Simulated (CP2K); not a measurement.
**PM6 run of NH3 (ammonia)**

Aim: the vertical singlet–triplet gap of NH3 (ammonia) at PM6, from 2 runs. 

Program for the calculation: CP2K 2026.2.

5 further runs of the same task are left out: 2 that didn't finish, 3 set aside as unsound or not needed.

**What was measured.**

NIST CCCBDB quotes, for the gas: dipole moment 1.47 D.

The runs below are set against these values where they give the same quantity.

**1. The molecule**

The species is NH3 (4 atoms), meant as a singlet with charge 0. As SMILES, `N`. The coordinates come from a PBE0-D4/def2-TZVP relaxation.

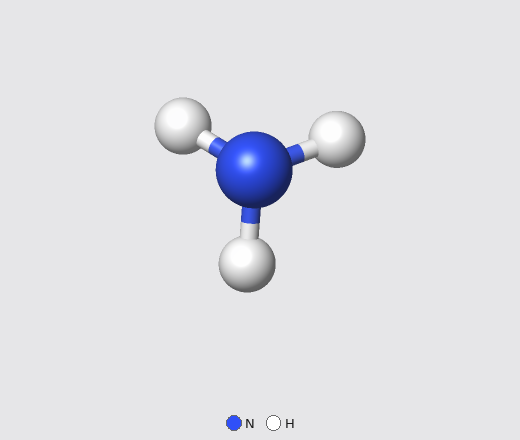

Viewed from a chosen angle; nitrogen blue, hydrogen white.

**2. The energy at PM6**

The input, job.inp:

```
&GLOBAL
 PROJECT_NAME job
 RUN_TYPE ENERGY
 PRINT_LEVEL MEDIUM
&END GLOBAL

&FORCE_EVAL
 METHOD Quickstep
 &DFT
  &QS
   METHOD PM6
   EPS_DEFAULT 1.0E-10
   &SE
    &COULOMB
     CUTOFF [angstrom] 50
     RC_RANGE [angstrom] 0
    &END COULOMB
    &EXCHANGE
     CUTOFF [angstrom] 50
     RC_RANGE [angstrom] 0
    &END EXCHANGE
   &END SE
  &END QS
  &POISSON
   PERIODIC NONE
   POISSON_SOLVER ANALYTIC
  &END POISSON
  &SCF
   SCF_GUESS ATOMIC
   EPS_SCF 1.0E-06
   MAX_SCF 50
   &OT
    MINIMIZER DIIS
    PRECONDITIONER FULL_ALL
   &END OT
   &OUTER_SCF
    EPS_SCF 1.0E-06
    MAX_SCF 10
   &END OUTER_SCF
  &END SCF
  &PRINT
   &MOMENTS
    PERIODIC F
    REFERENCE COM
    MAX_MOMENT 1
   &END MOMENTS
   &MO_CUBES
    NLUMO 1
    NHOMO -1
    WRITE_CUBE F
   &END MO_CUBES
   &HIRSHFELD OFF
   &END HIRSHFELD
  &END PRINT
 &END DFT
 &SUBSYS
  &CELL
   ABC 11.4 10.7 11.5
   PERIODIC NONE
  &END CELL
  &COORD
   UNIT bohr
   N     -0.1321108     0.4714300     0.2096273
   H      0.9268540    -0.5703571     1.4157450
   H     -1.6770941    -0.5705839    -0.2247073
   H      0.8823509     0.6694922    -1.4006650
  &END COORD
  &TOPOLOGY
   &CENTER_COORDINATES
   &END CENTER_COORDINATES
  &END TOPOLOGY
 &END SUBSYS
&END FORCE_EVAL
```

Command:

```
OMP_NUM_THREADS=1 cp2k.psmp job.inp > job.out
```

What it wrote:

```text
CP2K| version string:                                       CP2K version 2026.2
[...]
 GLOBAL| Method name                                                        CP2K
[...]
 GLOBAL| Run type                                                         ENERGY
[...]
                             - Atoms:                                          4
[...]
                             - Spherical basis functions:                      7
[...]
 Number of electrons:                                                          8
[...]
     1 OT DIIS     0.15E+00    0.0     0.73620798        -5.9725965906 -5.97E+00
[...]
    34 OT DIIS     0.15E+00    0.0     0.00000053        -8.1033886266 -2.09E-12
  *** SCF run converged in    34 steps ***
  Core-core repulsion energy [eV]:                            187.84601853193729
  Core Hamiltonian energy [eV]:                              -358.61044217836843
  Two-electron integral energy [eV]:                          -99.47998961978017
  Electronic energy [eV]:                                    -408.35043698825854
  Total energy [eV]:                                         -220.50441845632125
  Atomic reference energy [eV]:                               220.37053103103162
  Heat of formation [kcal/mol]:                                -3.08751761960411
[...]
 SE_DIPOLE| Moment [Debye]         -0.56961933       2.03275370       0.90386603
 SE_DIPOLE| Derivative [a.u.]       0.00000000       0.00000000       0.00000000
 *** WARNING in qs_scf_post_se.F:140 :: Printing of MO cube files not ***
 *** implemented for Semi-Empirical method.                           ***
 ENERGY| Total FORCE_EVAL ( QS ) energy [hartree]             -8.103388626565312
[...]
```

Run time: 0.52 s. Hardware: 1 thread of Arm Neoverse V1, shared host.

**3. The triplet, same level**

The input, run.inp:

```
&GLOBAL
 PROJECT_NAME run
 RUN_TYPE ENERGY
 PRINT_LEVEL MEDIUM
&END GLOBAL

&FORCE_EVAL
 METHOD QUICKSTEP
 &DFT
  MULTIPLICITY 3
  UKS T
  &QS
   METHOD PM6
   EPS_DEFAULT 1.0E-10
   &SE
    &COULOMB
     CUTOFF [angstrom] 50
     RC_RANGE [angstrom] 0
    &END COULOMB
    &EXCHANGE
     CUTOFF [angstrom] 50
     RC_RANGE [angstrom] 0
    &END EXCHANGE
   &END SE
  &END QS
  # no periodic images
  &POISSON
   PERIODIC NONE
   POISSON_SOLVER ANALYTIC
  &END POISSON
  # self-consistent field
  &SCF
   SCF_GUESS ATOMIC
   EPS_SCF 1.0E-06
   MAX_SCF 50
   &OT
    MINIMIZER DIIS
    PRECONDITIONER FULL_ALL
   &END OT
   &OUTER_SCF
    EPS_SCF 1.0E-06
    MAX_SCF 10
   &END OUTER_SCF
  &END SCF
  &PRINT
   &MOMENTS
    PERIODIC F
    REFERENCE COM
    MAX_MOMENT 1
   &END MOMENTS
   &MO_CUBES
    NLUMO 1
    NHOMO -1
    WRITE_CUBE F
   &END MO_CUBES
   &HIRSHFELD OFF
   &END HIRSHFELD
  &END PRINT
 &END DFT
 # atoms, cell and kinds
 &SUBSYS
  # box in angstrom
  &CELL
   ABC 11.4 10.7 11.5
   PERIODIC NONE
  &END CELL
  &COORD
   UNIT bohr
   N     -0.1321108     0.4714300     0.2096273
   H      0.9268540    -0.5703571     1.4157450
   H     -1.6770941    -0.5705839    -0.2247073
   H      0.8823509     0.6694922    -1.4006650
  &END COORD
  &TOPOLOGY
   &CENTER_COORDINATES
   &END CENTER_COORDINATES
  &END TOPOLOGY
 &END SUBSYS
&END FORCE_EVAL
```

Command:

```
OMP_NUM_THREADS=1 cp2k.psmp -i run.inp > run.out 2>&1
```

What it wrote:

```text
CP2K| version string:                                       CP2K version 2026.2
[...]
 GLOBAL| Method name                                                        CP2K
[...]
 GLOBAL| Run type                                                         ENERGY
[...]
                             - Atoms:                                          4
[...]
                             - Spherical basis functions:                      7
[...]
 Number of electrons:                                                          5
[...]
     1 OT DIIS     0.15E+00    0.0     0.29143731        -6.2885834638 -6.29E+00
[...]
    50 OT DIIS     0.15E+00    0.0     0.00000096        -7.9057924533 -1.68E-11
  *** SCF run converged in    50 steps ***
  Core-core repulsion energy [eV]:                            187.84601853193729
  Core Hamiltonian energy [eV]:                              -334.25574159959473
  Two-electron integral energy [eV]:                         -137.43566014073758
  Electronic energy [eV]:                                    -402.97357166996352
  Total energy [eV]:                                         -215.12755313802623
  Atomic reference energy [eV]:                               220.37053103103162
  Heat of formation [kcal/mol]:                               120.90595206259610
[...]
 SE_DIPOLE| Moment [Debye]          0.02027697      -0.07233851      -0.03206743
 SE_DIPOLE| Derivative [a.u.]       0.00000000       0.00000000       0.00000000
 *** WARNING in qs_scf_post_se.F:140 :: Printing of MO cube files not ***
 *** implemented for Semi-Empirical method.                           ***
 ENERGY| Total FORCE_EVAL ( QS ) energy [hartree]             -7.905792453337265
[...]
```

Run time: 1.1 s. Hardware: 1 thread of Arm Neoverse V1, shared host.

**4. Outcome**

At PM6:

```
                                        quantity           value
                           singlet: total energy     -8.10339 Eh
                          singlet: dipole moment          2.30 D
                      singlet: heat of formation   -3.1 kcal/mol
                           triplet: total energy     -7.90579 Eh
                          triplet: dipole moment          0.08 D
                      triplet: heat of formation  120.9 kcal/mol
vertical energy of the triplet above the singlet        5.377 eV
```

What this shows: At this shape the triplet lies 5.38 eV (124 kcal/mol) above the singlet. The measured dipole moment is 1.47 D (NIST CCCBDB); the computed value is 0.83 D (56 %) too high.
